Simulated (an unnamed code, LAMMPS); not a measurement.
# Structural relaxation of amorphous polyethylene with methane (capped chains of 9 units), from a frame at 500 K (134 atoms)

Aim: bring amorphous polyethylene with methane (capped chains of 9 units), from a frame at 500 K (134 atoms) to a nearby minimum of the energy and see what moves.

Method: Kohn-Sham DFT, PBEsol, PAW (set soft_2), plane waves, in the unnamed code.

## Step 1: Set-up

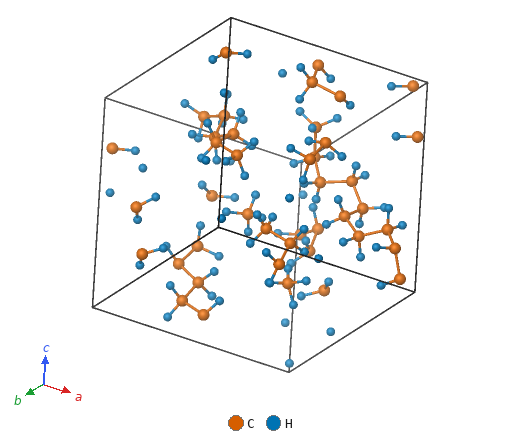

Start, viewed from a free direction; carbon orange, hydrogen blue. Bonds to atoms that aren't drawn are left out. Some periodic images of atoms are drawn too.

The cell holds 134 atoms: 42 C and 92 H. Its edges and angles: a = 11.080 Å, b = 11.080 Å, c = 11.080 Å, α = 90.0°, β = 90.0°, γ = 90.0°. 2 polyethylene chains of 9 units with methyl end groups, 2 methane placed at random, at 0.729 g/cm³; overlaps pushed apart, then 20 ps at 800 K with MMFF94 bonds, angles, torsions, charges and radii (Halgren, J. Comput. Chem. 17, 490 (1996)) in harmonic and 12-6 forms. Snapshot after 30 ps at 500 K and fixed volume.

Before any run, some limits are plain. The network of contacts between molecules at the start is that of the classical potential that made the cell. The functional has no dispersion term, which matters for the binding between molecules or layers. Sampling is at Γ alone, for a cell whose shortest periodic width is 11 Å.

## Step 2: How the cell was made

A classical potential makes the cell, at a small fraction of what the same run would cost in DFT.

This step: classical MD, MMFF94 bonds, angles, torsions, charges and radii (Halgren, J. Comput. Chem. 17, 490 (1996)) in harmonic and 12-6 forms; charges of ions scaled by 0.8 (LAMMPS 22 Jul 2025 - Update 4).

Input file in.lmp:

```
# amorphous polyethylene with methane
units real
atom_style full
boundary p p p
bond_style harmonic
angle_style harmonic
dihedral_style opls
improper_style harmonic
special_bonds lj 0 0 0.5 coul 0 0 0.75
read_data data.lmp
neigh_modify delay 0 every 1 check yes one 4000
comm_modify cutoff 12.0
timestep 0.5
thermo_style custom step time temp pe press density
thermo_modify norm yes
# push overlapping molecules apart
pair_style soft 2.6
pair_coeff * * 0.0
variable a equal ramp(1,60)
fix ad all adapt 1 pair soft a * * v_a
velocity all create 800 722929 mom yes dist gaussian
fix lim all nve/limit 0.03
fix lan all langevin 800 800 50 722930 zero yes
thermo 1000
run 3000 post no
unfix ad
pair_style lj/cut 9.0
pair_modify mix arithmetic tail yes
pair_coeff 1 1 0.0678 3.3680   # C
pair_coeff 2 2 0.0216 2.5400   # H
thermo 100
minimize 1e-5 1e-3 300 3000
reset_timestep 0
velocity all create 800 722931 mom yes dist gaussian
# [... 13 lines left out ...]
compute msd all msd com yes
thermo 7500
fix md all nvt temp 500 500 100
run 30000 post no
print "== T500: mean square displacement over the hold $(c_msd[4]:%.2f) A^2"
unfix md
uncompute msd
write_dump all custom T500.dump id type xs ys zs modify sort id
```

On the command line:

```
$ lmp -in in.lmp -log none -nocite
```

Numbers of over 12 decimals in the logs are rounded to 6 here.

Log:

```text
LAMMPS (22 Jul 2025 - Update 4)
Reading data file ...
  orthogonal box = (0 0 0) to (11.08018 11.08018 11.08018)
  134 atoms
  orthogonal box = (0 0 0) to (11.08018 11.08018 11.08018)
  130 bonds
  252 angles
  342 dihedrals
   Step          Time           Temp          PotEng         Press         Density
         0   0              800            0.24739642    -961.20165      0.72899904
      1000   500            670.02979      2.156536       19419.321      0.72899904
      2000   1000           610.69825      1.7887599      25048.272      0.72899904
      3000   1500           559.92904      2.2011898      20301.508      0.72899904
   Step          Time           Temp          PotEng         Press         Density
      3000   1500           559.92904      0.94754269    -26843.611      0.72899904
      3100   1550           559.92904     -0.61940145     5526.2852      0.72899904
[... 12 lines left out ...]
      2000   1000           578.64868      1.1081332      10905.936      0.72899904
   Step          Time           Temp          PotEng         Press         Density
      2000   1000           578.64868      1.1081332      10905.936      0.72899904
[... 5 lines left out ...]
   Step          Time           Temp          PotEng         Press         Density
[... 4 lines left out ...]
   Step          Time           Temp          PotEng         Press         Density
[... 2 lines left out ...]
     52500   51500          545.3768       0.78930703     8236.331       0.72899904
     60000   59000          451.3646       0.65813224     2224.7018      0.72899904
     67500   66500          481.61546      0.65936878     11543.294      0.72899904
     72000   71000          499.02777      0.7186965      11634.888      0.72899904
== T500: mean square displacement over the hold 23.93 A^2
```

The input also reads data.lmp (atoms, bonds and types; not printed here).

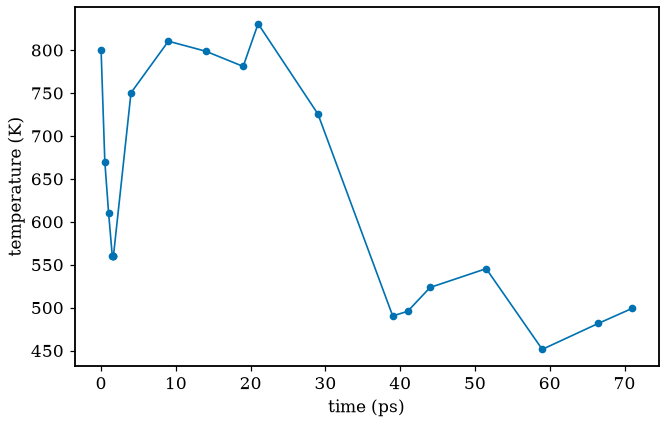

Temperature against time.

## Step 3: Single point at the start

The forces at the start show how far the geometry lies from a minimum of this functional.

Input file input.yaml:

```yaml
crystal:
  lattice:
    - [11.08018, 0.0, 0.0]
    - [0.0, 11.08018, 0.0]
    - [0.0, 0.0, 11.08018]
  atoms:
    - { symbol: C, position: [0.26483, 0.32045, 0.54824] }
    - { symbol: C, position: [0.212, 0.41114, 0.62794] }
    - { symbol: C, position: [0.31646, 0.4459, 0.71336] }
    - { symbol: C, position: [0.305, 0.57969, 0.74618] }
    - { symbol: C, position: [0.35908, 0.60229, 0.8735] }
    - { symbol: C, position: [0.33652, 0.73061, 0.91105] }
    - { symbol: C, position: [0.41978, 0.77403, 0.00871] }
    - { symbol: C, position: [0.36397, 0.86484, 0.09343] }
    - { symbol: C, position: [0.44059, 0.86775, 0.20531] }
    - { symbol: C, position: [0.38278, 0.94297, 0.30487] }
    - { symbol: C, position: [0.47004, 0.94116, 0.41552] }
    - { symbol: C, position: [0.47032, 0.05523, 0.49092] }
    - { symbol: C, position: [0.55106, 0.06913, 0.60003] }
    - { symbol: C, position: [0.54602, 0.97143, 0.69052] }
    - { symbol: C, position: [0.58043, 0.02007, 0.81184] }
    - { symbol: C, position: [0.48482, 0.09931, 0.8803] }
    - { symbol: C, position: [0.53755, 0.14539, 0.99485] }
    - { symbol: C, position: [0.46257, 0.24532, 0.06081] }
    - { symbol: C, position: [0.52078, 0.26105, 0.18509] }
    - { symbol: C, position: [0.44336, 0.33828, 0.26028] }
    - { symbol: H, position: [0.30074, 0.24473, 0.59472] }
    - { symbol: H, position: [0.3386, 0.36877, 0.49131] }
    - { symbol: H, position: [0.19254, 0.29011, 0.48532] }
    - { symbol: H, position: [0.13797, 0.36886, 0.68059] }
    - { symbol: H, position: [0.18632, 0.48187, 0.57197] }
    - { symbol: H, position: [0.31787, 0.39968, 0.79912] }
    - { symbol: H, position: [0.40509, 0.43632, 0.6808] }
    - { symbol: H, position: [0.21262, 0.61445, 0.74473] }
    - { symbol: H, position: [0.35303, 0.63077, 0.67085] }
    - { symbol: H, position: [0.44919, 0.59187, 0.87921] }
    - { symbol: H, position: [0.32429, 0.52997, 0.93756] }
    - { symbol: H, position: [0.34592, 0.78315, 0.83204] }
    [... 96 atom lines left out ...]
    - { symbol: H, position: [0.57359, 0.70035, 0.42408] }
    - { symbol: C, position: [0.68912, 0.53838, 0.15179] }
    - { symbol: H, position: [0.74451, 0.57408, 0.08036] }
    - { symbol: H, position: [0.59414, 0.53836, 0.12659] }
    - { symbol: H, position: [0.72479, 0.44686, 0.13954] }
    - { symbol: H, position: [0.70547, 0.57121, 0.23965] }
kpoints:
  mp_grid: { grid: [1, 1, 1] }
hamiltonian:
  xc: pbesol
scf:
  occupations: { method: fermi_dirac, width: 0.025 }
output:
  forces: true
  stress: true
  populations: true
  dos:
    method: { smearing: { sigma: 0.08 } }
    de: 0.1
    projected: { site_lists: { C: [C], H: [H] } }
  eigenvalues: true
```

On the command line:

```
$ dft run input.yaml --threads 4 --pin off --max-ram 8192MiB --backend cpu --events-out ev --progress --plain --runs-dir out
```

Log:

```text
Engine: dft, x86_64-unknown-linux-gnu
Pseudopotentials: kind: paw
Pseudopotential: C, paw, valence charge 4, recommended cutoff 420 eV (normal), C.paw
Pseudopotential: H, paw, valence charge 1, recommended cutoff 420 eV (normal), H.paw
[... 3 lines on functional and potentials left out ...]
Crystal: 134 atoms, lattice volume = 1360.318 Å³
Basis set: ecut = 420 eV, 26745 PW (Γ), exchange–correlation on 150×150×150 points (8 copies of the dense FFT grid, shifted against one another)
Bands: 264, of which v1, the nominal top of the filled ones, is band 130 counted from 1 (129 counted from 0)
Symmetry: 1 space group operations
Space group: P1 (ITA 1), of the structure as read, at distance tolerance 1.1e-4 Å
k-points: 1
[... 6 lines on functional and potentials left out ...]
Initial density: superposition of atomic densities (neutral atoms: chi_scale 0, normalization atom), corrected by the library's trained network
Initial wavefunctions: pseudopotential atomic-orbital guess
Functional: x = pbesol(κ = 0.804, μ = 0.123457), c = pbesol(β = 0.046)
SCF iter   1: F=—  HF=-11814.737872 eV  |F-HF|=—  |Δ(HF+E_count)|=         —  Δρ=3.67e-3  dr2=2.07e-1  ethr=1.77e-3  ⟨swp⟩=6.0  Hψ=1251  notcnv=0  defer=63
preconditioner: auto → Resta (q_TF=auto, 2.071 Å⁻¹)  ε∞=2.1  [insulator: Δε(μ)=5.440 eV  Ē_g=15.238 eV  σ=0.025 eV  W_gap=1.00  n_scr=202 (ndim 8)  ℏωp=16.2 eV  f_vac=0.265  D(μ)=0.00/eV (n_scr^D=0)  ε∞_Penn≈2.1]
SCF iter   2: F=—  HF=-11814.800516 eV  |F-HF|=—  |Δ(HF+E_count)|=   6.26e-2  Δρ=1.75e-3  dr2=5.20e-2  ethr=7.95e-5  ⟨swp⟩=3.0  Hψ=440  notcnv=0  defer=128
SCF iter   3: F=—  HF=-11814.856338 eV  |F-HF|=—  |Δ(HF+E_count)|=   5.58e-2  Δρ=4.76e-4  dr2=6.13e-3  ethr=2.00e-5  ⟨swp⟩=3.0  Hψ=234  notcnv=0  defer=128
SCF iter   4: F=—  HF=-11814.863769 eV  |F-HF|=—  |Δ(HF+E_count)|=   7.43e-3  Δρ=1.41e-4  dr2=5.14e-4  ethr=2.36e-6  ⟨swp⟩=2.0  Hψ=250  notcnv=0  defer=128
SCF iter   5: F=—  HF=-11814.864467 eV  |F-HF|=—  |Δ(HF+E_count)|=   6.98e-4  Δρ=4.96e-5  dr2=4.11e-5  ethr=1.98e-7  ⟨swp⟩=2.0  Hψ=270  notcnv=0  defer=128
SCF iter   6: F=—  HF=-11814.863435 eV  |F-HF|=—  |Δ(HF+E_count)|=   1.03e-3  Δρ=1.62e-5  dr2=4.15e-6  ethr=1.58e-8  ⟨swp⟩=2.0  Hψ=396  notcnv=0  defer=128
SCF iter   7: F=—  HF=-11814.863436 eV  |F-HF|=—  |Δ(HF+E_count)|=   1.27e-6  Δρ=4.94e-6  dr2=4.21e-7  ethr=1.60e-9  ⟨swp⟩=2.0  Hψ=265  notcnv=0  defer=128
SCF iter   8: F=-11814.863436 eV  HF=-11814.863436 eV  |F-HF|=2.16e-9  |Δ(HF+E_count)|=   1.80e-7  Δρ=1.30e-6  dr2=3.66e-8  ethr=3.85e-11  ⟨swp⟩=16.0  Hψ=1837  notcnv=0
SCF 1 converged in 8 iterations: F = -11814.863436 eV  dr2 = 3.66e-8
  greatest PAW one-centre occupation: 0.676 electrons in one spin orbital (limit 2), on the C atom at site 62 (counted from 0), in its partial waves of l = 0
SCF converged after 8 iterations
Free energy (F): -11814.863436 eV
Harris-Foulkes:  -11814.863436 eV  (|F-HF|=2.16e-9)
Internal energy: -11814.863436 eV  (E = F + TS)
E sigma→0 (E₀):  -11814.863436 eV
Fermi energy:    0.410886 eV
--- Per-component energies (eV) ---
  E_band       = -1960.399811
  E_kinetic    = 5165.682826
  E_local      = -16709.598657  (includes V_loc(G=0)·N_el)
  E_nonlocal   = 1302.336608
  E_hartree    = 6107.800982
  E_xc         = -2837.108103
  E_vxc        = -3572.940985  (∫ρ·V_xc dr)
  E_paw        = -4064.939456  (= ΣΔE_a)
  E_vpaw       = -361.367047  (= ΣTr[D̂ρ^β])
  E_aug_tail   = -0.126539  (compensation charges beyond the density's cutoff)
  E_ewald      = -779.797319
  E_core_change = 0.886221  (= ΣΔE_core)
  E_smearing   = -0.000000  (= −TS)
  E_closure    = 0.000000  (closes the sum)
  Σ components = -11814.863436   (vs F -11814.863436, Δ=0.00e0)
--- Forces (eV/Å), atoms counted from 1 ---
  atom   1  C      0.02504149     0.45720193    -3.26374325
  atom   2  C      1.94413688    -1.95884268     2.58762605
  atom   3  C     -2.58117851     2.19449618     0.71905074
  atom   4  C      1.52681794     0.00446034     0.28454174
  atom   5  C     -3.97354571     0.04867850    -0.66903106
  atom   6  C     -1.14026072    -0.46001790     1.57473193
  atom   7  C     -0.23462558     2.23875595    -1.43848280
  atom   8  C      0.40407037    -2.06709680     0.36068910
  atom   9  C     -0.35624142     1.44391900    -0.42255060
  atom  10  C      0.93703161     0.52669233     1.30925673
  atom  11  C      0.08149954    -0.25502080    -0.11510935
  atom  12  C      1.13484426     0.94455188    -1.88504734
  atom  13  C     -0.35969642    -0.46723396    -1.83820312
  atom  14  C      0.44426255    -1.63188412     0.76048662
[...]
atom 133  H     -0.37950504    -0.59279541     0.72114771
  atom 134  H      0.32461924     0.64892352     1.14977284
  max |Σ_I F_I| component: 6.73e-5 eV/Å
--- Stress (GPa, compression-positive) ---
        2.196508       0.585901      -0.411061
        0.585901       5.914672       0.336295
       -0.411061       0.336295       4.505411
  P = ⅓ Tr σ = 4.2055 GPa (42.055 kbar)
--- Band table (eV) ---
  k-point 0: bands = ["-16.6536", "-16.4595", "-16.4165", "-16.2964", [... 248 levels ...], "10.4867", "10.5555", "10.5967", "10.6250", "10.6598", "10.7293", "10.7481", "10.8453", "10.8867", "10.9084", "10.9410", "10.9641"]
--- Löwdin populations: 134 sites ---
  site symbol       q [e]
     0      C      4.4346
     1      C      4.2750
     2      C      4.2985
[...]
133      H      0.7900
  spilling = 0.011445 (of n_electrons = 260.000000)
```

Run time: 6.1 s. Hardware: 4 threads of Intel Xeon 6975P-C (Granite Rapids), shared host; peak memory 1.4 GiB.

Read from the output:

| Property | Result |
| --- | --- |
| free energy | -11814.8634 eV |
| free energy per atom | -88.1706 eV/atom |
| SCF cycles | 8 |
| pressure | 4.206 GPa |
| r.m.s. force component | 1.254 eV/Å |
| longest force | 6.517 eV/Å |
| Fermi energy | 0.4109 eV |
| gap (highest filled to lowest empty level) | 5.49 eV |
| spilling of the projection | 0.01145 |

The r.m.s. force component of 1.3 eV/Å and the pressure of 4.2 GPa set the starting point.

Length of the force by element:

| element | coordination | atoms | mean length of the force (eV/Å) | spread | least | most |
| --- | --- | --- | --- | --- | --- | --- |
| C | all | 42 | 2.57 | 1.20 | 0.291 | 6.52 |
| H | all | 92 | 1.48 | 1.01 | 0.135 | 5.02 |

(Continued in part 2 of 3.)

[Logs are printed without paths, hosts, clocks, repeated set-up lines and the standing remarks that a program may print on its own settings, such as how far it seeks lower states.]

[Hosts, paths, dates, database ids (printed as entryN), source tags and the programs' standing remarks are cut or masked in the printed files.]

[The MMFF94 radii named for the starting cell were scaled by 0.96; in molecules described by MMFF94, hydrogen bound to N, O or S took a small fixed 12-6 site in their place.]
